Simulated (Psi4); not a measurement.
**NClO (SMILES O=NCl) at r2SCAN/cc-pVTZ**

What is the vertical ionisation energy of NClO at r2SCAN/cc-pVTZ? 

Program for the calculation: Psi4 1.11.

21 further runs of the same task are left out: 21 that didn't finish.

**The experiment to reproduce.**

NIST CCCBDB quotes, for the gas: dipole moment 1.9 D.

The runs below are set against these values where they give the same quantity.

### Step 1. The molecule

NClO: 3 atoms, total charge 0, spin state singlet. As SMILES, `O=NCl`. Geometry: relaxed at PBE0-D4/def2-TZVP.

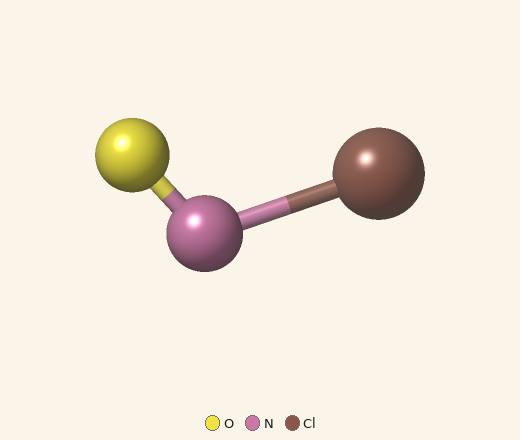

Viewed from a chosen angle; oxygen yellow, nitrogen pink, chlorine brown.

### Step 2. Energy and forces at r2SCAN/cc-pVTZ

job.py

```python
import psi4

psi4.set_memory(2200000000)
psi4.set_num_threads(1)
psi4.set_output_file('psi4.out', False)

mol = psi4.geometry("""
0 1
O      1.000080    -0.338330     0.513880
N      0.052050    -0.599550    -0.035840
Cl    -1.052130     0.937900    -0.478040
units angstrom
symmetry c1
no_reorient
no_com
""")

psi4.set_options({
    'puream': True,
    'e_convergence': 1e-09,
    'd_convergence': 1e-08,
    'scf_type': 'pk',
    'dft_radial_points': 99,
    'dft_spherical_points': 590,
})

e, wfn = psi4.gradient('r2scan/cc-pVTZ', return_wfn=True)
print('gradient / Eh bohr^-1')
print(e.np.round(6))
print(f'energy = {wfn.energy():.10f} Eh')
for k, v in sorted(psi4.core.scalar_variables().items()):
    print(f'{k:45s} {v:18.10f}')
```

On the command line:

```sh
$ python job.py
```

psi4.out:

```text
[...]
  Running in c1 symmetry.
[...]
  Nuclear repulsion =   86.249462462367376
[...]
  Multiplicity = 1
[...]
  Nalpha       = 16
  Nbeta        = 16
[...]
    Number of basis functions: 94
[...]
   @RKS iter   1:  -590.03285989917936   -2.44764e-01   3.68599e-03 DIIS/ADIIS
[...]
   @RKS iter  11:  -590.07304330384932   -5.91172e-12   9.11360e-09 DIIS
[...]
    Orbital Energies [Eh]
    ---------------------
    Doubly Occupied:
       1A   -101.214580     2A    -19.125196     3A    -14.384265
       4A     -9.367471     5A     -7.111492     6A     -7.105458
       7A     -7.103027     8A     -1.273370     9A     -0.795721
      10A     -0.668098    11A     -0.535880    12A     -0.535116
      13A     -0.504312    14A     -0.300614    15A     -0.289859
      16A     -0.277711
[...]
  @RKS Final Energy:  -590.07304330384932
   => Energetics <=
    Nuclear Repulsion Energy =             86.2494624623673758
    One-Electron Energy =                -983.6911818543026129
    Two-Electron Energy =                 350.8643115350708968
    DFT Exchange-Correlation Energy =     -43.4956354469848634
    Empirical Dispersion Energy =           0.0000000000000000
    VV10 Nonlocal Energy =                  0.0000000000000000
    Total Energy =                       -590.0730433038493175
[...]
 Multipole Moments:
 ------------------------------------------------------------------------------------
     Multipole            Electronic (a.u.)      Nuclear  (a.u.)        Total (a.u.)
 ------------------------------------------------------------------------------------
 L = 1.  Multiply by 2.5417464519 to convert [e a0] to [Debye]
 Dipole X            :         18.4919343          -17.9924982            0.4994361
 Dipole Y            :        -17.5191323           17.0846549           -0.4344775
 Dipole Z            :          8.2906295           -8.0625543            0.2280752
 Magnitude           :                                                    0.7001610
[...]
  -Total Gradient:
     Atom            X                  Y                   Z
    ------   -----------------  -----------------  -----------------
       1       -0.016603189968    -0.003485373156    -0.009510277627
       2        0.010148539900     0.011338974382     0.006803397729
       3        0.006273587441    -0.007824332810     0.002610402863
[...]
```

The script printed:

```text
gradient / Eh bohr^-1
[[-0.016603 -0.003485 -0.00951 ]
 [ 0.010149  0.011339  0.006803]
 [ 0.006274 -0.007824  0.00261 ]]
energy = -590.0730433038 Eh
CURRENT ENERGY                                   -590.0730433038
CURRENT REFERENCE ENERGY                         -590.0730433038
DD SOLVATION ENERGY                                 0.0000000000
DFT FUNCTIONAL TOTAL ENERGY                      -590.0730433038
DFT TOTAL ENERGY                                 -590.0730433038
DFT VV10 ENERGY                                     0.0000000000
DFT XC ENERGY                                     -43.4956354470
GRID ELECTRONS ALPHA                               15.9999999556
GRID ELECTRONS BETA                                15.9999999556
GRID ELECTRONS TOTAL                               31.9999999113
NUCLEAR REPULSION ENERGY                           86.2494624624
ONE-ELECTRON ENERGY                              -983.6911818543
PCM POLARIZATION ENERGY                             0.0000000000
PE ENERGY                                           0.0000000000
SCF ITERATION ENERGY                             -590.0730433038
SCF ITERATIONS                                     11.0000000000
SCF TOTAL ENERGY                                 -590.0730433038
TWO-ELECTRON ENERGY                               350.8643115351
XC GRID RADIAL POINTS                              99.0000000000
XC GRID SPHERICAL POINTS                          590.0000000000
XC GRID TOTAL POINTS                           164311.0000000000
```

Wall time 27 s (1 thread of Intel Xeon Platinum 8488C (Sapphire Rapids), shared host); peak memory 1.1 GiB.

### Step 3. The doublet cation: the energy at U-r2SCAN/cc-pVTZ

job.json

```json
{
 "schema_name": "qcschema_input",
 "schema_version": 1,
 "molecule": {
  "schema_name": "qcschema_molecule",
  "schema_version": 2,
  "symbols": ["O", "N", "Cl"],
  "geometry": [1.8898773, -0.63935104, 0.97109246, 0.09836024, -1.1329853, -0.06772778, -1.98823755, 1.77237413, -0.90336468],
  "molecular_charge": 1,
  "molecular_multiplicity": 2,
  "fix_symmetry": "c1",
  "fix_com": true,
  "fix_orientation": true
 },
 "driver": "energy",
 "model": {
  "method": "r2scan",
  "basis": "cc-pVTZ"
 },
 "keywords": {
  "reference": "uks",
  "puream": true,
  "e_convergence": 1e-09,
  "d_convergence": 1e-08,
  "scf_type": "pk",
  "dft_radial_points": 99,
  "dft_spherical_points": 590,
  "maxiter": 100,
  "scf_properties": ["LOWDIN_CHARGES", "MAYER_INDICES", "WIBERG_LOWDIN_INDICES"]
 }
}
```

On the command line:

```sh
$ psi4 --qcschema job.json -n 1 --memory 2200MB
```

stdout:

```text
[...]
  Running in c1 symmetry.
[...]
  Nuclear repulsion =   86.249462504847060
[...]
  Multiplicity = 2
[...]
  Nalpha       = 16
  Nbeta        = 15
[...]
    Number of basis functions: 94
[...]
   @UKS iter   1:  -589.63454142071657    1.53555e-01   2.49968e-03 DIIS/ADIIS
[...]
   @UKS iter  17:  -589.65869034874277   -2.16005e-12   9.63116e-09 DIIS
[...]
   @S^2 Observed:                7.649962867E-01
[...]
    Orbital Energies [Eh]
    ---------------------
    Alpha Occupied:
       1A   -101.576173     2A    -19.461211     3A    -14.716357
       4A     -9.721831     5A     -7.477078     6A     -7.456428
       7A     -7.456127     8A     -1.587092     9A     -1.133113
      10A     -0.979432    11A     -0.853546    12A     -0.835620
      13A     -0.819099    14A     -0.628707    15A     -0.608354
      16A     -0.602562
    Alpha Virtual:
      17A     -0.475072    18A     -0.420265    19A     -0.051223
      20A      0.071944    21A      0.072704    22A      0.112577
      23A      0.120686    24A      0.122339    25A      0.130970
[...]
  @UKS Final Energy:  -589.65869034874277
   => Energetics <=
    Nuclear Repulsion Energy =             86.2494625048470596
    One-Electron Energy =                -973.2719704962219112
    Two-Electron Energy =                 340.4754933865032740
    DFT Exchange-Correlation Energy =     -43.1116757438712170
    Empirical Dispersion Energy =           0.0000000000000000
    VV10 Nonlocal Energy =                  0.0000000000000000
    Total Energy =                       -589.6586903487427662
[...]
 Multipole Moments:
 ------------------------------------------------------------------------------------
     Multipole            Electronic (a.u.)      Nuclear  (a.u.)        Total (a.u.)
 ------------------------------------------------------------------------------------
 L = 1.  Multiply by 2.5417464519 to convert [e a0] to [Debye]
 Dipole X            :         17.7366212          -17.9924983           -0.2558770
 Dipole Y            :        -16.8401604           17.0846548            0.2444944
 Dipole Z            :          7.9480578           -8.0625543           -0.1144965
 Magnitude           :                                                    0.3719677
[...]
```

The result, in JSON:

```text
{
 "driver": "energy",
 "model": {
  "method": "r2scan",
  "basis": "cc-pVTZ"
 },
 "success": true,
 "return_result": -589.6586903487428,
 "properties": {
  "calcinfo_nbasis": 94,
  "calcinfo_nmo": 94,
  "calcinfo_nalpha": 16,
  "calcinfo_nbeta": 15,
  "calcinfo_natom": 3,
  "nuclear_repulsion_energy": 86.24946250484706,
  "return_energy": -589.6586903487428,
  "scf_one_electron_energy": -973.2719704962219,
  "scf_two_electron_energy": 340.4754933865033,
  "scf_xc_energy": -43.11167574387122,
  "scf_dipole_moment": [-0.25587702660831013, 0.24449436409575043, -0.1144965451979072],
  "scf_total_energy": -589.6586903487428,
  "scf_iterations": 17
 }
}
```

Wall time 31 s (1 thread of Intel Xeon Platinum 8488C (Sapphire Rapids), shared host); peak memory 1.1 GiB.

### Step 4. Summary of results

At r2SCAN/cc-pVTZ:

```
                                          quantity          value
                        singlet NClO: total energy  -590.07304 Eh
                       singlet NClO: dipole moment         1.78 D
                         singlet NClO: HOMO energy       -7.56 eV
                         singlet NClO: LUMO energy       -4.66 eV
                       singlet NClO: HOMO–LUMO gap        2.89 eV
            singlet NClO: largest force on an atom     1.000 eV/Å
                      doublet cation: total energy  -589.65869 Eh
doublet cation: HOMO energy (highest over α and β)      -15.99 eV
 doublet cation: LUMO energy (lowest over α and β)      -14.89 eV
                              doublet cation: ⟨S²⟩          0.765
vertical ionisation energy (to the doublet cation)      11.275 eV
```

In words: The vertical ionisation energy comes to 11.28 eV (260 kcal/mol). The largest force (singlet NClO) is 1.00 eV/Å: the shape isn't a stationary point for this species at this level. −ε(HOMO) before ionisation, 7.56 eV, is 3.72 eV below this ionisation energy. At r2SCAN/cc-pVTZ: The measured dipole moment is 1.90 D (NIST CCCBDB); the computed value is 0.12 D (6 %) too low.
